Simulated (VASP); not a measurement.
# YbAl₃: crystal structure

YbAl₃ (space group Pm3̄m, No. 221); a = 4.241 Å. Cell and atoms were relaxed with r²SCAN with rVV10 dispersion in VASP.

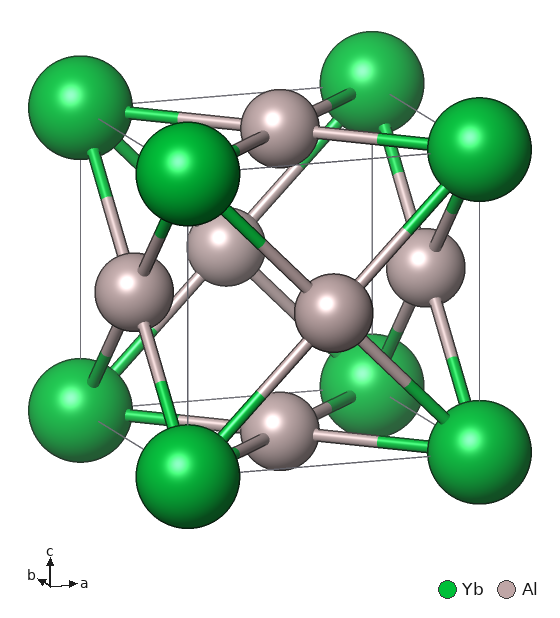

An atom on a face belongs half to this cell, one on an edge a quarter and one at a corner an eighth, since the neighbouring cells share it. That gives:

```
element        place  drawn  share of each  atoms
     Yb  at a corner      8            1/8      1
     Al    on a face      6            1/2      3
```

So the cell holds 1 Yb and 3 Al, which is one formula unit of YbAl₃.

Its volume is 76.30 Å³ and the atoms in it weigh 254.00 u, so the density is 254.00 × 1.6605 / 76.30 = 5.53 g/cm³.

Cost of the run (VASP, cell relaxation, r2SCAN+rVV10, spin-polarised, YbAl3, 4 atoms, k-mesh 8×8×8, cutoff 450 eV): 3.6 min of wall time on 8 MPI ranks of Intel Xeon Platinum 8488C (Sapphire Rapids), shared host.
